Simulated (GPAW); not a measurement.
# Mo L₃ ELNES/XANES of Mo on a W site in NaWO3 from DFT, part 3 of 3

Aim: near-edge spectra at the defect, next to it and farther off in Mo on a W site in NaWO3.

GPAW 26.7.0; X-ray absorption from dipole matrix elements to empty bands, plane-wave PAW PBE.

So far. Step 5 (Spectrum with XCH, Mo atom 1): Main maxima below 27 eV (height): 0.8 eV (2.95), 3.4 eV (3.72), 8.4 eV (0.53), 16.0 eV (0.38) and 23.6 eV (0.38). At an L edge the dipole rule selects empty d (and weakly s) states on the absorber, and the strong line at the onset measures the empty part of its d band.

The database entry behind the starting cell is an old determination (1949), so it need not match the best structure at ambient conditions.

## (7) Spectrum with XCH, O atom 14

The holes are 6.7 Å apart. The excited electron is kept in the cell, where it fills the lowest empty states and screens the hole. After the field has converged, empty bands are computed with the density fixed and the dipole matrix elements are summed.

The absorber has 1 W at 1.92 Å and 1 Mo at 1.94 Å (linear; 1.9 Å from the defect atom).

xas.py reads:

```python
import numpy as np
from ase import Atoms
from ase.parallel import parprint, paropen
from gpaw import GPAW, PW, FermiDirac, Mixer, MixerDif, setup_paths
from gpaw.test import gen
setup_paths.insert(0, '.')
gen('O', name='fch1s', xcname='PBE', corehole=(1, 0, 1), write_xml=True)
from gpaw.mpi import world
world.barrier()

atoms = Atoms('MoW3Na4O12',
    cell=[[3.86, 3.86, 3.86],
     [-3.86, 3.86, -3.86],
     [-3.86, -3.86, 3.86]],
    scaled_positions=[[0.4993671, 0.0003904, 0.0005692],
     [0.4993223, 0.5002997, 0.5005266],
     [0.9992551, 0.0000497, 0.5002236],
     [0.9993181, 0.5000491, 0.0002736],
     [0.9999234, 0.0000371, 0.0000601],
     [0.0001416, 0.5003444, 0.5003345],
     [0.4998259, 0.0000075, 0.5001324],
     [0.4998827, 0.5001611, 0.0000967],
     [0.2473346, 0.7482451, 0.0000521],
     [0.249563, 0.2508437, 0.5014297],
     [0.7490649, 0.7494835, 0.4995104],
     [0.7513438, 0.252757, 0.0015375],
     [0.4987117, 0.251645, 0.2523872],
     [0.4997485, 0.7491142, 0.7484507],
     [0.9993596, 0.250003, 0.7504841],
     [0.9996108, 0.7505058, 0.2502323],
     [0.2473698, 0.0000963, 0.7486124],
     [0.2499105, 0.5005908, 0.2501288],
     [0.7507988, 0.9999591, 0.2521288],
     [0.7489067, 0.4999654, 0.7505707]],
    pbc=True)
atoms.calc = calc = GPAW(legacy_gpaw=True, mode=PW(450, force_complex_dtype=True), xc='PBE', setups={13: 'fch1s'},
    kpts={'size': (3, 3, 3), 'gamma': True}, occupations=FermiDirac(0.1),
    charge=-1, mixer=Mixer(0.1, 5, 50), maxiter=150,
    convergence={'density': 0.0001, 'eigenstates': 1e-6}, txt='scf.txt')
energy = atoms.get_potential_energy() + calc.get_reference_energy()
ef = calc.get_fermi_level()
out = dict(energy=energy, fermi=ef, forces=atoms.get_forces().tolist())
parprint(f'all-electron energy {energy:.4f} eV, Fermi level {ef:.4f} eV')
ev = np.array([[calc.get_eigenvalues(k, s) for k in range(len(calc.get_ibz_k_points()))] for s in range(calc.get_number_of_spins())])
out['homo'], out['lumo'], out['counts'] = ev[ev < ef].max(), ev[ev > ef].min(), sorted(set((ev < ef).sum((0, 2)).tolist()))
out['filled'] = (ev[:, 0] < ef).sum(1).tolist()

from ase.units import Ha
from gpaw.xas import dipole_matrix_elements
nb = int(calc.get_number_of_electrons() / 2) + 129
top, nb = nb, nb + 8 + nb // 12
nscf = calc.fixed_density(kpts={'size': (4, 4, 4), 'gamma': True}, nbands=nb,
    convergence={'bands': top, 'eigenstates': 5e-3}, maxiter=60, txt='nscf.txt')
cell = atoms.cell.array
ops = [cell.T @ U.T @ np.linalg.inv(cell.T) for U in nscf.wfs.kd.symmetry.op_scc]
E = np.arange(-6, 28, 0.1)
fwhm = np.interp(E, [4, 25], [0.9, 3.5])
Y, X, zero, highest = 0, 0, 1e9, 1e9
for spin in range(nscf.get_number_of_spins()):
    wfs = nscf.wfs
    mine = wfs.bd.get_slice()  # this rank's bands
    A = dipole_matrix_elements(wfs.setups[13])
    eps = np.zeros((wfs.kd.nibzkpts, nb))
    d = np.zeros((3, A.shape[1], wfs.kd.nibzkpts, nb), complex)
    for kpt in wfs.kpt_u:
        if kpt.s == spin and 13 in kpt.P_ani:
            eps[kpt.k, mine] = kpt.eps_n * Ha
            d[:, :, kpt.k, mine] = (kpt.weight * wfs.nspins / 2) ** 0.5 * np.inner(A, kpt.P_ani[13])
    world.sum(eps)
    world.sum(d)
    T = np.einsum('amkn,bmkn->abkn', d, d.conj()).real
    T = sum(np.einsum('ai,ijkn,bj->abkn', R, T, R) for R in ops) / len(ops)
    empty = eps > ef
    zero, highest = min(zero, eps[empty].min()), min(highest, eps[:, top - 1].min())
    lines = [(eps, T, empty)] if spin == 0 else lines + [(eps, T, empty)]
for eps, T, empty in lines:
    f = np.einsum('aakn->akn', T).reshape(3, -1)
    x = eps.ravel() - zero
    w = np.interp(x, E, fwhm) / 2.35482
    g = np.exp(-0.5 * ((E[:, None] - x) / w) ** 2) / (w * (2 * np.pi) ** 0.5)
    Y = Y + (f * empty.ravel()) @ g.T
    X = X + (f * ~empty.ravel()) @ g.T
out.update(E=E.round(2).tolist(), xas=Y.tolist(), xes=X.tolist(), zero=zero, valid=highest - zero, nk=len(eps), nb=nb)
for i in range(0, len(E), 10):
    parprint(f'{E[i]:7.2f}', *(f'{v:10.3e}' for v in Y[:, i]))
import json
with paropen('out.json', 'w') as f:
    json.dump(out, f)
```

Command:

```bash
OMP_NUM_THREADS=1 mpirun -n 4 gpaw python xas.py
```

Numbers of over 12 decimals in the logs are rounded to 6 here.

The program printed:

```text
Input parameters:
  charge: -1
  convergence: {density: 0.0001,
                eigenstates: 1e-06}
  kpts: {gamma: True,
         size: (3, 3, 3)}
  maxiter: 150
  mixer: {backend: pulay,
          beta: 0.1,
          method: separate,
          nmaxold: 5,
          weight: 50}
  mode: {ecut: 450.000000,
         force_complex_dtype: True,
         name: pw}
  occupations: {fixmagmom: False,
[...]
*p    :    -0.062351
*d    :     0.000000
--------------------------------

Diagonalizing with gridspacing h=0.050

state   all-electron     PAW
-------------------------------
2s:      -1.608483    -1.609927
2p:      -1.062351    -1.068630
*d:                   -0.061610
*f:                   -0.013338
-------------------------------
all-electron energy -1468219.5453 eV, Fermi level 7.5738 eV
[...]
26.00  1.562e-05  1.874e-05  1.873e-05
  27.00  1.725e-05  2.124e-05  2.122e-05
[key lines of the parts left out:]
Converged after 18 iterations.
Dipole moment: (0.489888, 0.766662, 0.041833) |e|*Ang
Free energy:   -160.670118
Fermi level: 7.57380
```

Wall time 6.4 min (4 MPI ranks of Arm Neoverse V1, shared host); peak memory 0.7 GiB.

The O K spectrum, O atom 14, excited-electron core hole (neutral cell) (energy from the lowest empty level; intensity scaled to a mean of 1 over the first 20 eV):

```csv
E (eV),isotropic,ε ∥ x,ε ∥ y
-2.0,0.00,0.00,0.00
-0.5,0.14,0.00,0.21
1.0,1.82,0.05,2.71
2.5,0.25,0.15,0.31
4.0,0.91,2.26,0.24
5.5,1.42,1.56,1.36
7.0,1.69,3.33,0.87
8.5,1.66,2.28,1.35
10.0,0.99,0.87,1.05
11.5,1.44,2.26,1.03
13.0,1.27,1.60,1.10
14.5,0.52,0.42,0.57
16.0,0.38,0.20,0.47
17.5,0.46,0.38,0.50
19.0,0.73,0.57,0.80
20.5,0.99,0.61,1.19
22.0,0.90,0.48,1.12
23.5,0.55,0.30,0.67
25.0,0.33,0.25,0.38
26.5,0.32,0.28,0.33
```

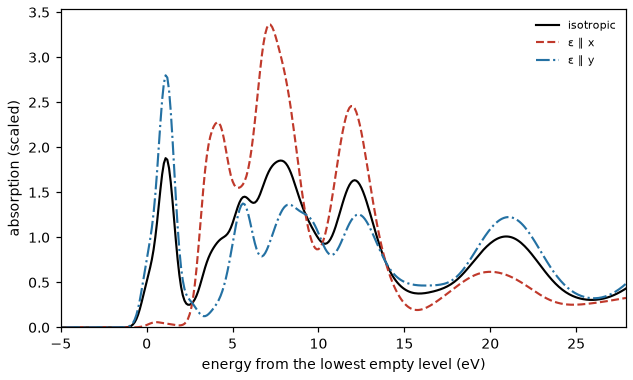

The O K edge, O atom 14, excited-electron core hole (neutral cell): main maxima at 1.1, 7.8 and 12.1 eV.

Main maxima below 24 eV (height): 1.1 eV (1.88), 5.7 eV (1.45), 7.8 eV (1.85), 12.1 eV (1.63) and 20.9 eV (1.01). A K edge sees empty p states; the first features are O p mixed into the empty d states of the Mo and W neighbours, and the broad ones above probably into the cations' higher empty bands.

The total-energy difference is 539.12 eV. One term is added: -8.91 eV, since the hole is spin-paired here and a spin-polarised one costs that much less in the free atom (computed apart). The photon energy is then 530.21 eV. The functional leaves an error of a few eV in such absolute values.

## (8) Spectrum with XCH, O atom 20

The holes are 6.7 Å apart. The excited electron is kept in the cell, where it fills the lowest empty states and screens the hole. After the field has converged, empty bands are computed with the density fixed and the dipole matrix elements are summed.

The absorber has 2 W at 1.93 Å (linear; 4.3 Å from the defect atom).

Edit xas.py of step 7 so:

```diff
@@ -35,3 +35,3 @@
     pbc=True)
-atoms.calc = calc = GPAW(legacy_gpaw=True, mode=PW(450, force_complex_dtype=True), xc='PBE', setups={13: 'fch1s'},
+atoms.calc = calc = GPAW(legacy_gpaw=True, mode=PW(450, force_complex_dtype=True), xc='PBE', setups={19: 'fch1s'},
     kpts={'size': (3, 3, 3), 'gamma': True}, occupations=FermiDirac(0.1),
@@ -61,3 +61,3 @@
     mine = wfs.bd.get_slice()  # this rank's bands
-    A = dipole_matrix_elements(wfs.setups[13])
+    A = dipole_matrix_elements(wfs.setups[19])
     eps = np.zeros((wfs.kd.nibzkpts, nb))
@@ -65,5 +65,5 @@
     for kpt in wfs.kpt_u:
-        if kpt.s == spin and 13 in kpt.P_ani:
+        if kpt.s == spin and 19 in kpt.P_ani:
             eps[kpt.k, mine] = kpt.eps_n * Ha
-            d[:, :, kpt.k, mine] = (kpt.weight * wfs.nspins / 2) ** 0.5 * np.inner(A, kpt.P_ani[13])
+            d[:, :, kpt.k, mine] = (kpt.weight * wfs.nspins / 2) ** 0.5 * np.inner(A, kpt.P_ani[19])
     world.sum(eps)
```

The program printed:

```text
Input parameters:
  charge: -1
  convergence: {density: 0.0001,
                eigenstates: 1e-06}
  kpts: {gamma: True,
         size: (3, 3, 3)}
  maxiter: 150
  mixer: {backend: pulay,
          beta: 0.1,
          method: separate,
          nmaxold: 5,
          weight: 50}
  mode: {ecut: 450.000000,
         force_complex_dtype: True,
         name: pw}
  occupations: {fixmagmom: False,
[...]
*p    :    -0.062351
*d    :     0.000000
--------------------------------

Diagonalizing with gridspacing h=0.050

state   all-electron     PAW
-------------------------------
2s:      -1.608483    -1.609927
2p:      -1.062351    -1.068630
*d:                   -0.061610
*f:                   -0.013338
-------------------------------
all-electron energy -1468219.2761 eV, Fermi level 7.5974 eV
[...]
26.00  1.853e-05  1.852e-05  1.571e-05
  27.00  2.166e-05  2.165e-05  1.692e-05
[key lines of the parts left out:]
Converged after 17 iterations.
Dipole moment: (0.925573, 0.766507, 0.512181) |e|*Ang
Free energy:   -160.403579
Fermi level: 7.59737
```

It took 6.3 min on 4 MPI ranks; peak memory 0.71 GiB; 25 min of CPU time.

The O K spectrum, O atom 20, excited-electron core hole (neutral cell) (energy from the lowest empty level; intensity scaled to a mean of 1 over the first 20 eV):

| E (eV) | isotropic | ε ∥ x | ε ∥ z |
| --- | --- | --- | --- |
| -2.0 | 0.00 | 0.00 | 0.00 |
| -0.5 | 0.12 | 0.17 | 0.01 |
| 1.0 | 1.59 | 2.37 | 0.03 |
| 2.5 | 0.37 | 0.52 | 0.07 |
| 4.0 | 0.68 | 0.25 | 1.55 |
| 5.5 | 1.76 | 1.39 | 2.49 |
| 7.0 | 1.72 | 0.91 | 3.33 |
| 8.5 | 1.89 | 1.31 | 3.04 |
| 10.0 | 0.96 | 0.93 | 1.02 |
| 11.5 | 1.50 | 1.04 | 2.43 |
| 13.0 | 1.05 | 1.02 | 1.10 |
| 14.5 | 0.41 | 0.50 | 0.25 |
| 16.0 | 0.35 | 0.42 | 0.20 |
| 17.5 | 0.45 | 0.48 | 0.39 |
| 19.0 | 0.71 | 0.83 | 0.48 |
| 20.5 | 0.96 | 1.19 | 0.51 |
| 22.0 | 0.87 | 1.08 | 0.44 |
| 23.5 | 0.52 | 0.62 | 0.30 |
| 25.0 | 0.32 | 0.35 | 0.26 |
| 26.5 | 0.31 | 0.33 | 0.28 |

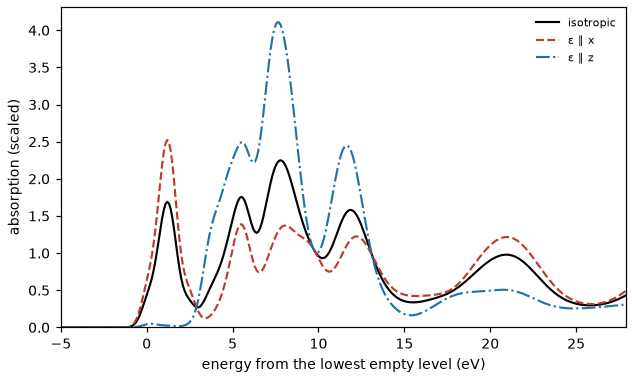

The O K edge, O atom 20, excited-electron core hole (neutral cell): main maxima at 1.2, 5.5 and 7.8 eV.

Main maxima below 24 eV (height): 1.2 eV (1.69), 5.5 eV (1.76), 7.8 eV (2.25), 11.9 eV (1.58) and 20.9 eV (0.98). A K edge sees empty p states; the first features are O p mixed into the empty d states of the W neighbours, and the broad ones above probably into the cations' higher empty bands.

The total-energy difference is 539.39 eV. With the free-atom term of -8.91 eV for this edge, the photon energy is 530.48 eV.

## (9) The sites side by side

| atom | surroundings | onset shift (eV) | energy of the highest intensity below 24 eV |
| --- | --- | --- | --- |
| 14 | 1 W at 1.92 Å and 1 Mo at 1.94 Å (linear; 1.9 Å from the defect atom) | +0.00 | 1.1 |
| 20 | 2 W at 1.93 Å (linear; 4.3 Å from the defect atom) | +0.27 | 7.8 |

On one energy scale, from the first site's zero:

| E (eV) | atom 14 | atom 20 |
| --- | --- | --- |
| -2.0 | 0.00 | 0.00 |
| -1.0 | 0.01 | 0.00 |
| 0.0 | 0.51 | 0.25 |
| 1.0 | 1.82 | 1.22 |
| 2.0 | 0.45 | 1.08 |
| 3.0 | 0.40 | 0.30 |
| 4.0 | 0.91 | 0.55 |
| 5.0 | 1.16 | 1.20 |
| 6.0 | 1.41 | 1.69 |
| 7.0 | 1.69 | 1.44 |
| 8.0 | 1.84 | 2.25 |
| 9.0 | 1.38 | 1.69 |
| 10.0 | 0.99 | 1.05 |
| 11.0 | 1.12 | 1.06 |
| 12.0 | 1.63 | 1.57 |
| 13.0 | 1.27 | 1.23 |
| 14.0 | 0.69 | 0.64 |
| 15.0 | 0.43 | 0.38 |
| 16.0 | 0.38 | 0.34 |
| 17.0 | 0.42 | 0.39 |
| 18.0 | 0.52 | 0.48 |
| 19.0 | 0.73 | 0.65 |
| 20.0 | 0.93 | 0.86 |
| 21.0 | 1.01 | 0.98 |
| 22.0 | 0.90 | 0.92 |
| 23.0 | 0.67 | 0.70 |
| 24.0 | 0.45 | 0.47 |
| 25.0 | 0.33 | 0.34 |
| 26.0 | 0.31 | 0.30 |
| 27.0 | 0.34 | 0.32 |

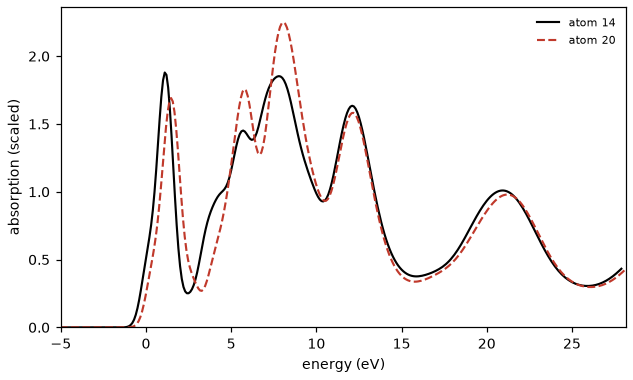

The sites' spectra.

## (10) Summary of results

```
absorber and edge             : Mo L₃, atom 1 of the ground-state input (counted from 1)
surroundings                  : 6 O at 1.94 Å (octahedral; the defect atom itself)
highest intensity below 24 eV : 3.4 eV above the zero, height 3.72
```

What this shows: The Mo L₃ edge of atom 1, with 6 O at 1.94 Å (octahedral; the defect atom itself), has its highest intensity of the first 24 eV at 3.4 eV above the zero, 3.7 times the mean level of the first 20 eV (Gaussian full width 1.78 eV up to 4 eV, rising linearly to 3.5 eV at 25 eV). The O K spectra of the 2 sites differ in shape by up to 14 % r.m.s. after the best shift, and their zeros spread over 0.27 eV. Only the L₃ part is meant: spin–orbit coupling of the core level isn't computed and the L₂ copy isn't added. The script folds with a Gaussian, whereas the core hole's own line is a Lorentzian, so the onset is too steep and the first peak too high. The cell shows no gap over 0.35 eV; the host's own band filling, the defect's levels or the functional may be the cause. In so small a cell the defects form an ordered array, and no site is far from one. Lifetime broadening is put in by hand, and intensities beyond about 20 eV depend on it and on the partial waves; weight that the partial waves miss at high energy is lost.

[Banner, clock and machine lines of the logs are left out without a mark of their own.]

[Logs are printed without paths, hosts, clocks, repeated set-up lines and the standing remarks that a program may print on its own settings, such as how far it seeks lower states.]

[Hosts, paths, dates, database ids (printed as entryN), source tags and the programs' standing remarks are cut or masked in the printed files.]

[Lists of maxima count a maximum above −3 eV only where it reaches 4 % of the highest in the window and stands out from its surroundings by 2 % of it (1.5 % where it reaches 55 %); shoulders and weaker maxima are passed over, and of the rest the first, up to two pre-edge ones and the few strongest are named.]
